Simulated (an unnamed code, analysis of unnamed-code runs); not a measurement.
# The vacancy V_Br in LiBr (Fm-3m) at charge 0

How does the lattice of LiBr (Fm-3m) respond to V_Br at charge 0, and which states lie at the filling edge? The model is a cell of 90 host atoms with 1 Br taken out.

Main program and level: unnamed code; plane-wave PAW DFT, PBE; relaxation and single points of a defect supercell.

## 1. The starting structure

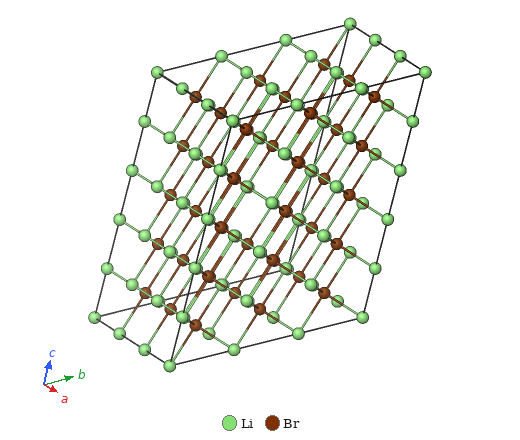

Start, viewed slightly off an axis; lithium green, bromine brown. Bonds to atoms that aren't drawn are left out. Some periodic images of atoms are drawn too.

The cell holds 89 atoms: 45 Li and 44 Br. Cell: a = 11.686 Å, b = 11.686 Å, c = 19.477 Å, α = 60.0°, β = 60.0°, γ = 60.0°. It derives from LiBr (space group Fm-3m). Nearest the centre at fractional (0.500, 0.500, 0.500): Li84 at 2.75 Å, Li76 at 2.75 Å, Li56 at 2.75 Å, Li74 at 2.75 Å, Li54 at 2.75 Å, Li46 at 2.75 Å, Br47 at 3.90 Å, Br18 at 3.90 Å.

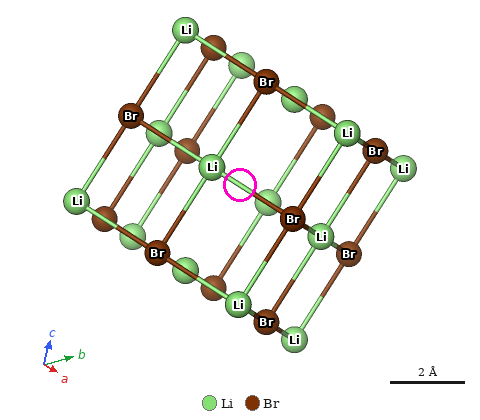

The atoms within 5 Å of the centre. A ring marks the centre wherever it is empty.

Structure file:

```xyz
89
Lattice="0.0000 8.2633 8.2633 8.2633 0.0000 8.2633 13.7722 13.7722 0.0000" Properties=species:S:1:pos:R:3 pbc="T T T"
Li    0.0000    0.0000    0.0000
Br    2.7544    2.7544    2.7544
Li    2.7544    2.7544    0.0000
Br    5.5089    5.5089    2.7544
Li    5.5089    5.5089    0.0000
Br    8.2633    8.2633    2.7544
Li    8.2633    8.2633    0.0000
Br   11.0178   11.0178    2.7544
Li   11.0178   11.0178    0.0000
Br   13.7722   13.7722    2.7544
Li    2.7544    0.0000    2.7544
Br    5.5089    2.7544    5.5089
Li    5.5089    2.7544    2.7544
Br    8.2633    5.5089    5.5089
Li    8.2633    5.5089    2.7544
Br   11.0178    8.2633    5.5089
Li   11.0178    8.2633    2.7544
Br   13.7722   11.0178    5.5089
Li   13.7722   11.0178    2.7544
Br   16.5266   13.7722    5.5089
Li    5.5089    0.0000    5.5089
Br    8.2633    2.7544    8.2633
Li    8.2633    2.7544    5.5089
Br   11.0178    5.5089    8.2633
Li   11.0178    5.5089    5.5089
Br   13.7722    8.2633    8.2633
Li   13.7722    8.2633    5.5089
Br   16.5266   11.0178    8.2633
Li   16.5266   11.0178    5.5089
Br   19.2811   13.7722    8.2633
Li    0.0000    2.7544    2.7544
Br    2.7544    5.5089    5.5089
Li    2.7544    5.5089    2.7544
Br    5.5089    8.2633    5.5089
Li    5.5089    8.2633    2.7544
Br    8.2633   11.0178    5.5089
Li    8.2633   11.0178    2.7544
Br   11.0178   13.7722    5.5089
Li   11.0178   13.7722    2.7544
Br   13.7722   16.5266    5.5089
Li    2.7544    2.7544    5.5089
Br    5.5089    5.5089    8.2633
Li    5.5089    5.5089    5.5089
Br    8.2633    8.2633    8.2633
Li    8.2633    8.2633    5.5089
Li   11.0178   11.0178    5.5089
Br   13.7722   13.7722    8.2633
Li   13.7722   13.7722    5.5089
Br   16.5266   16.5266    8.2633
Li    5.5089    2.7544    8.2633
Br    8.2633    5.5089   11.0178
Li    8.2633    5.5089    8.2633
Br   11.0178    8.2633   11.0178
Li   11.0178    8.2633    8.2633
Br   13.7722   11.0178   11.0178
Li   13.7722   11.0178    8.2633
Br   16.5266   13.7722   11.0178
Li   16.5266   13.7722    8.2633
Br   19.2811   16.5266   11.0178
Li    0.0000    5.5089    5.5089
Br    2.7544    8.2633    8.2633
Li    2.7544    8.2633    5.5089
Br    5.5089   11.0178    8.2633
Li    5.5089   11.0178    5.5089
Br    8.2633   13.7722    8.2633
Li    8.2633   13.7722    5.5089
Br   11.0178   16.5266    8.2633
Li   11.0178   16.5266    5.5089
Br   13.7722   19.2811    8.2633
Li    2.7544    5.5089    8.2633
Br    5.5089    8.2633   11.0178
Li    5.5089    8.2633    8.2633
Br    8.2633   11.0178   11.0178
Li    8.2633   11.0178    8.2633
Br   11.0178   13.7722   11.0178
Li   11.0178   13.7722    8.2633
Br   13.7722   16.5266   11.0178
Li   13.7722   16.5266    8.2633
Br   16.5266   19.2811   11.0178
Li    5.5089    5.5089   11.0178
Br    8.2633    8.2633   13.7722
Li    8.2633    8.2633   11.0178
Br   11.0178   11.0178   13.7722
Li   11.0178   11.0178   11.0178
Br   13.7722   13.7722   13.7722
Li   13.7722   13.7722   11.0178
Br   16.5266   16.5266   13.7722
Li   16.5266   16.5266   11.0178
Br   19.2811   19.2811   13.7722
```

The host's dielectric constants go in as inputs: 3.56 for the electrons alone, 12.63 with the ions, from a response run on this crystal (DFPT, PBEsol) at that run's own cell.

The cell's shortest repeat is 11.7 Å.

Spin is on, and the cell's moment is fixed at 1 μB.

## 2. Relaxing the atoms, PBE

Each atom starts 0.05 Å or so off its site in a random direction: a symmetric start keeps its symmetry, and would miss off-centre moves and Jahn–Teller distortions. Forces are taken at the zone centre alone. The electron count is odd, so at least one spin is unpaired; this run locks the moment at 1 μB.

q0_M1.relax_smeared/input.yaml

```yaml
crystal:
  lattice:
    - [0.0, 2.75444022, 2.75444022]
    - [2.75444022, 0.0, 2.75444022]
    - [2.75444022, 2.75444022, 0.0]
  atoms:
    - { symbol: Li, position: [0.0, 0.0, 0.0] }
    - { symbol: Br, position: [0.5, 0.5, 0.5] }
  supercell: [3, 3, 5]
  defects: [{ vacancy: 45 }]
basis:
  ecutwfc: 420
  xc_grid: 2
hamiltonian:
  xc: pbe
kpoints:
  mp_grid: { grid: [1, 1, 1] }
magnetization:
  spin_polarized: true
  initial_magnetization: 1
  spin_locking: { lock_magnetization: hard }
scf:
  occupations: { method: fermi_dirac, width: 0.01 }
  max_iter: 60
output:
  forces: true
  charged_corrections: { epsilon: 3.56, static_epsilon: 12.63 }
relax:
  f_tol: 0.01
  max_steps: 80
  random_displacement: { amplitude: 0.05, seed: 7 }
checkpoint:
  write: "../q0_M1.relax_smeared.run"
  compress: false
  write_wavefunctions: true
  write_every: 100000
```

Run with:

```bash
dft run input.yaml --threads 4 --pin off --max-ram 7536MiB --backend cpu --events-out ev --progress --plain --runs-dir out
```

Numbers of over 12 decimals in the logs are rounded to 6 here.

The log of the run:

```text
[... repeated set-up lines and file paths are left out, and long positions are rounded to six places ...]
Engine: dft, x86_64-unknown-linux-gnu
Pseudopotentials: kind: paw
Pseudopotential: Li, paw, valence charge 3, recommended cutoff 420 eV (normal), Li.paw
Pseudopotential: Br, paw, valence charge 7, recommended cutoff 420 eV (normal), Br.paw
Functional definition: PBE
  parameter kappa = 0.804
  parameter beta = 0.066725
  exchange = pbe_x(kappa = kappa, mu = beta*pi^2/3)
  correlation = pbe_c(beta = beta)
Crystal: 89 atoms, lattice volume = 1880.800 Å³
Basis set: ecut = 420 eV, 36763 PW (Γ), exchange–correlation on 160×160×270 points (8 copies of the dense FFT grid, shifted against one another)
Bands: 311, of which v1, the nominal top of the filled ones, is band 222 counted from 1 (221 counted from 0)
Symmetry: 1 space group operations
k-points: 1
Non-local potential: Li, projectors of the file, l = 0: 3, l = 1: 2, l = 2: 1
Non-local potential: Br, projectors of the file, l = 0: 2, l = 1: 2, l = 2: 2
PAW form: soft (Blöchl's): semilocal exchange-correlation on the pseudo side does not see the compensation charge
PAW one-centre angular grid: Li, 110 points (default); XC on 64 Gauss nodes
PAW one-centre angular grid: Br, 110 points (default); XC on 64 Gauss nodes
Initial density: superposition of atomic densities (chi_scale 0.1, normalization cell, long waves kept (reshape's long-wave potential 0.21 eV rms))
Starting moments: Σ|m| = 1 μB on 89 of 89 sites
Initial wavefunctions: pseudopotential atomic-orbital guess
Functional: x = pbe(κ = 0.804, μ = 0.219515), c = pbe(β = 0.066725)
iter 1 solved again at ethr=1.79e-3 eV; its pass at ethr=3.10e-3 eV (dr2=7.94e0 eV) is discarded
SCF iter   1: F=—  HF=-131805.732611 eV  |F-HF|=—  |Δ(HF+E_count)|=         —  Δρ=1.20e-2 (↑1.06e-2 ↓1.20e-2)  dr2=7.99e0  dr2_m=3.37e-2  M=1.000 μB ∫|m|=1.007 μB  β_m=0.30  ethr=1.79e-3  ⟨swp⟩=20.0  Hψ=6972  notcnv=0  defer=12
preconditioner: auto → Resta (q_TF=auto, 2.144 Å⁻¹)  ε∞=3.8  [insulator: Δε(μ)=1.598 eV  Ē_g=8.390 eV  σ=0.010 eV  W_gap=1.00  n_scr=304 (ndim 8)  ℏωp=13.9 eV  f_vac=0.000  D(μ)=0.00/eV (n_scr^D=0)  ε∞_Penn≈3.8]
spin=Collinear: Resta preconditioning applied to the charge; magnetization (m = ρ↑ − ρ↓) channel mixes plain (no charge-response kernel on spin).
SCF iter   2: F=—  HF=-131805.071087 eV  |F-HF|=—  |Δ(HF+E_count)|=   6.62e-1  Δρ=8.76e-3 (↑7.83e-3 ↓8.76e-3)  dr2=4.42e0  dr2_m=1.84e-2  M=1.000 μB ∫|m|=1.012 μB  β_m=0.65  ethr=1.79e-3  ⟨swp⟩=2.0  Hψ=734  notcnv=0  defer=148
SCF iter   3: F=—  HF=-131804.386600 eV  |F-HF|=—  |Δ(HF+E_count)|=   6.84e-1  Δρ=9.23e-4 (↑9.18e-4 ↓9.23e-4)  dr2=9.28e-2  dr2_m=5.92e-5  M=1.000 μB ∫|m|=1.040 μB  β_m=0.82  ethr=9.97e-4  ⟨swp⟩=3.0  Hψ=758  notcnv=0  defer=159
SCF iter   4: F=—  HF=-131804.438413 eV  |F-HF|=—  |Δ(HF+E_count)|=   5.18e-2  Δρ=1.78e-4 (↑1.71e-4 ↓1.78e-4)  dr2=2.71e-3  dr2_m=9.61e-6  M=1.000 μB ∫|m|=1.035 μB  β_m=0.91  ethr=2.10e-5  ⟨swp⟩=3.5  Hψ=886  notcnv=0  defer=162
SCF iter   5: F=—  HF=-131804.441218 eV  |F-HF|=—  |Δ(HF+E_count)|=   2.81e-3  Δρ=5.01e-5 (↑4.72e-5 ↓5.01e-5)  dr2=2.18e-4  dr2_m=4.32e-7  M=1.000 μB ∫|m|=1.035 μB  β_m=0.96  ethr=6.11e-7  ⟨swp⟩=2.5  Hψ=1030  notcnv=0  defer=162
SCF iter   6: F=—  HF=-131804.442637 eV  |F-HF|=—  |Δ(HF+E_count)|=   1.42e-3  Δρ=8.21e-6 (↑8.17e-6 ↓8.21e-6)  dr2=7.77e-6  dr2_m=4.44e-8  M=1.000 μB ∫|m|=1.036 μB  β_m=0.98  ethr=4.92e-8  ⟨swp⟩=3.0  Hψ=822  notcnv=0  defer=162
SCF iter   7: F=-131804.442642 eV  HF=-131804.442642 eV  |F-HF|=1.05e-7  |Δ(HF+E_count)|=   4.67e-6  Δρ=2.25e-6 (↑2.24e-6 ↓2.25e-6)  dr2=6.39e-7  dr2_m=1.16e-9  M=1.000 μB ∫|m|=1.036 μB  ethr=5.64e-10  ⟨swp⟩=4.0  Hψ=1700  notcnv=0
SCF 1 converged in 7 iterations: F = -131804.442642 eV  dr2 = 6.39e-7
  greatest PAW one-centre occupation: 1.000 electrons in one spin orbital (limit 2), on the Li atom at site 57 (counted from 0), in its partial waves of l = 0
relax step   1: F+E_penalty+E_count = -131804.44264160 eV  Δ(F+E_penalty+E_count) = +0.000e0 eV  max|allowed force component| = 1.636e-1 eV/Å  Δτ_max = 0.0000 Å  (7 SCF iters, dr2 threshold 2.50e-6 eV, accepted)
[... the SCF cycles and remarks between the steps are left out from here to the last step ...]
relax step   2: F+E_penalty+E_count = -131804.32966237 eV  Δ(F+E_penalty+E_count) = +1.130e-1 eV  max|allowed force component| = 3.284e-1 eV/Å  Δτ_max = 0.1922 Å  (7 SCF iters, dr2 threshold 1.67e-6 eV, rejected (line search))
relax step   3: F+E_penalty+E_count = -131804.62635031 eV  Δ(F+E_penalty+E_count) = -1.837e-1 eV  max|allowed force component| = 1.159e-2 eV/Å  Δτ_max = 0.0707 Å  (7 SCF iters, accepted)
SCF iter   1: F=—  HF=-131804.626489 eV  |F-HF|=—  |Δ(HF+E_count)|=         —  Δρ=2.27e-4 (↑2.02e-4 ↓2.27e-4)  dr2=3.01e-3  dr2_m=5.86e-6  M=1.000 μB ∫|m|=1.036 μB  β_m=0.30  ethr=3.00e-6  ⟨swp⟩=6.0  Hψ=1980  notcnv=0  defer=162
SCF iter   2: F=—  HF=-131804.626403 eV  |F-HF|=—  |Δ(HF+E_count)|=   8.61e-5  Δρ=1.64e-4 (↑1.46e-4 ↓1.64e-4)  dr2=1.55e-3  dr2_m=3.28e-6  M=1.000 μB ∫|m|=1.036 μB  β_m=0.65  ethr=6.81e-7  ⟨swp⟩=1.5  Hψ=718  notcnv=0  defer=162
SCF iter   3: F=—  HF=-131804.626399 eV  |F-HF|=—  |Δ(HF+E_count)|=   3.69e-6  Δρ=1.42e-5 (↑1.40e-5 ↓1.42e-5)  dr2=2.07e-5  dr2_m=2.17e-8  M=1.000 μB ∫|m|=1.036 μB  β_m=0.82  ethr=3.50e-7  ⟨swp⟩=2.0  Hψ=727  notcnv=0  defer=162
SCF iter   4: F=—  HF=-131804.627815 eV  |F-HF|=—  |Δ(HF+E_count)|=   1.42e-3  Δρ=2.84e-6 (↑2.62e-6 ↓2.84e-6)  dr2=8.78e-7  dr2_m=2.68e-9  M=1.000 μB ∫|m|=1.036 μB  β_m=0.91  ethr=4.67e-9  ⟨swp⟩=2.0  Hψ=726  notcnv=0  defer=162
SCF iter   5: F=-131804.627815 eV  HF=-131804.627815 eV  |F-HF|=3.59e-8  |Δ(HF+E_count)|=   2.70e-7  Δρ=8.87e-7 (↑8.15e-7 ↓8.87e-7)  dr2=4.72e-8  dr2_m=3.87e-10  M=1.000 μB ∫|m|=1.036 μB  ethr=2.26e-11  ⟨swp⟩=4.0  Hψ=1781  notcnv=0
SCF 4 converged in 5 iterations: F = -131804.627815 eV  dr2 = 4.72e-8
relax step   4: F+E_penalty+E_count = -131804.62781499 eV  Δ(F+E_penalty+E_count) = -1.465e-3 eV  max|allowed force component| = 4.332e-3 eV/Å  Δτ_max = 0.0121 Å  (5 SCF iters, accepted)
NSCF: frozen V_eff on 1 k-points
the band table was solved once a step of the walk had ended and its energy, with any forces and stress, was formed, with the checks that follow a solve (3103 applications of the Hamiltonian). They found nothing against the state; [...]
SCF converged after 5 iterations
Magnetization: 1.0000 μB (222.0000 up, 221.0000 down)
Absolute magnetization: 1.0369 μB (∫|ρ↑−ρ↓|, with the PAW one-centre terms)
Spin contamination: 0.0010 ħ² per cell (⟨S²⟩ above its minimum at these occupations)
Per-site moments (μB) at R_I (Å): [(6.402948988350374e-5, 1.135750), (2.4752510835623828e-5, 1.135442), (2.717258348947376e-5, 1.134501), [... 86 left out ...]
Free energy (F): -131804.627815 eV
Harris-Foulkes:  -131804.627815 eV  (|F-HF|=3.59e-8)
Internal energy: -131804.627815 eV  (E = F + TS)
E sigma→0 (E₀):  -131804.627815 eV
Fermi energy:    5.794590 (↑ 6.142280, ↓ 4.053050) eV
--- Per-component energies (eV) ---
  E_band       = -4642.500723
  E_kinetic    = 6873.341011
  E_local      = -14289.625660  (includes V_loc(G=0)·N_el)
  E_nonlocal   = 1599.468891
  E_hartree    = 3738.867904
  E_xc         = -12153.008789
  E_vxc        = -5220.222389  (∫ρ·V_xc dr)
  E_paw        = -99795.873373  (= ΣΔE_a)
  E_vpaw       = -1083.198988  (= ΣTr[D̂ρ^β])
  E_aug_tail   = 0.000020  (compensation charges beyond the density's cutoff)
  E_ewald      = -17777.797819
  E_smearing   = -0.000000  (= −TS)
  E_closure    = -0.000000  (closes the sum)
  Σ components = -131804.627815   (vs F -131804.627815, Δ=0.00e0)
--- Forces (eV/Å), atoms counted from 1 ---
  atom   1  Li    -0.00006777     0.00023426     0.00041276
  atom   2  Br    -0.00037848    -0.00058430     0.00010203
  [... 13 atoms left out ...]
  atom  16  Br     0.00042868    -0.00067024    -0.00115998
  [... 1 atom left out ...]
  atom  18  Br     0.00173423     0.00144599    -0.00096064
  [... 7 atoms left out ...]
  atom  26  Br     0.00119430     0.00034413    -0.00044324
  [... 19 atoms left out ...]
  atom  46  Li    -0.00016560    -0.00072472     0.00433194
  [... 7 atoms left out ...]
  atom  54  Li    -0.00037397     0.00246610    -0.00009715
  atom  55  Br     0.00211926     0.00061649     0.00026777
  atom  56  Li    -0.00294422    -0.00092183     0.00033172
  [... 17 atoms left out ...]
  atom  74  Li     0.00338093     0.00066133    -0.00012207
  [... 1 atom left out ...]
  atom  76  Li     0.00004848    -0.00364401     0.00097729
  [... 7 atoms left out ...]
  atom  84  Li    -0.00035921     0.00020357    -0.00270217
  [... 5 atoms left out ...]
  max |Σ_I F_I| component: 3.60e-5 eV/Å
--- Band table (eV) ---
  k-point 0 ↑: bands = ["-42.5549", "-42.5547", "-42.5544", "-42.5542", [... 303 left out ...] "10.5309", "10.5428", "10.5599", "10.5652"]
  k-point 0 ↓: bands = ["-42.5542", "-42.5540", "-42.5537", "-42.5535", [... 303 left out ...] "10.5404", "10.5637", "10.5754", "10.5765"]
--- Relaxed structure (4 steps of the walk, 3 accepted, 0 SCFs on fresh bases) ---
  F+E_penalty+E_count = -131804.62781499 eV   max|allowed force component| = 4.332e-3 eV/Å
  atoms:
    - { symbol: Li, position: [-0.000532, 0.000305, 8.640323211705323e-5] }
    - { symbol: Br, position: [0.166312, 0.167047, 0.099916] }
    [... 13 atoms left out ...]
    - { symbol: Br, position: [0.168260, 0.500360, 0.500048] }
    [... 1 atom left out ...]
    - { symbol: Br, position: [0.168738, 0.500471, 0.698393] }
    [... 7 atoms left out ...]
    - { symbol: Br, position: [0.168295, 0.831705, 0.500010] }
    [... 19 atoms left out ...]
    - { symbol: Li, position: [0.333377, 0.334117, 0.599689] }
    [... 7 atoms left out ...]
    - { symbol: Li, position: [0.333364, 0.666438, 0.400557] }
    - { symbol: Br, position: [0.499620, 0.831718, 0.499963] }
    - { symbol: Li, position: [0.333595, 0.666529, 0.599571] }
    [... 17 atoms left out ...]
    - { symbol: Li, position: [0.665745, 0.334124, 0.400394] }
    [... 1 atom left out ...]
    - { symbol: Li, position: [0.665922, 0.334101, 0.599627] }
    [... 7 atoms left out ...]
    - { symbol: Li, position: [0.665570, 0.666438, 0.400518] }
    [... 5 atoms left out ...]
```

Run time: 63 s. Hardware: 4 threads of Intel Xeon Platinum 8488C (Sapphire Rapids), shared host; peak memory 3.4 GiB.

Step by step:

```
step  energy less that of the first step (eV)  largest force component (eV/Å)
   1                                   0.0000                          0.1636
   2                                   0.1130                          0.3284
   3                                  -0.1837                          0.0116
   4                                  -0.1852                          0.0043
```

Relaxation step 2 was tried and not accepted.

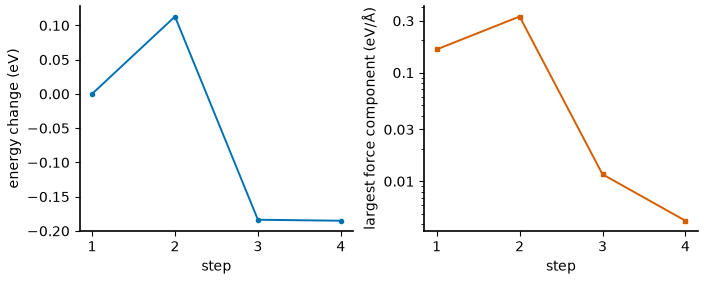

Energy and largest force along the relaxation.

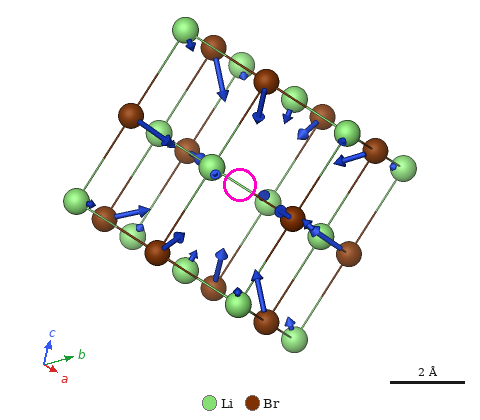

Displacements in the relaxation from the typed sites near the centre, exaggerated, the mean shift taken out; the longest in the cell stands for 0.03 Å. A ring marks the centre wherever it is empty.

The atoms that moved most (Å, from the sites as typed, ahead of the random displacement, the mean shift of all atoms taken out):

```
atom      dx      dy      dz  length
Br47  -0.022  -0.023   0.001   0.032
Br38  -0.001  -0.022   0.022   0.032
Br18  -0.022  -0.002   0.022   0.031
Br44   0.021   0.021   0.000   0.030
Br73   0.021   0.001  -0.021   0.030
Br53   0.001   0.021  -0.021   0.030
Br36   0.017  -0.001   0.018   0.025
Br75   0.000  -0.018  -0.016   0.024
```

The largest force component ends at 0.0043 eV/Å, within the tolerance of 0.01 eV/Å. The energy fell by 0.19 eV, counted from the randomly displaced start.

Neighbours of the ideal centre at the end:

```
atom  distance (Å)
Li74         2.742
Li76         2.743
Li84         2.744
Li54         2.747
Li56         2.747
Li46         2.748
Br38         3.862
Br73         3.862
Br47         3.864
Br44         3.865
Br65         3.867
Br53         3.867
Br18         3.868
Br36         3.868
Br75         3.869
Br55         3.874
```

[end of part 1 of 2]

[Logs are printed without paths, hosts, clocks, repeated set-up lines and the standing remarks that a program may print on its own settings, such as how far it seeks lower states.]

[Hosts, paths, dates, database ids (printed as entryN), source tags and the programs' standing remarks are cut or masked in the printed files.]

[A defect's name tells the site on which it was built; relaxed atoms can leave that site.]

[For some hosts the program warned that the k-mesh of the response run may be too coarse for force constants and the static dielectric constant; such warnings are not shown here.]
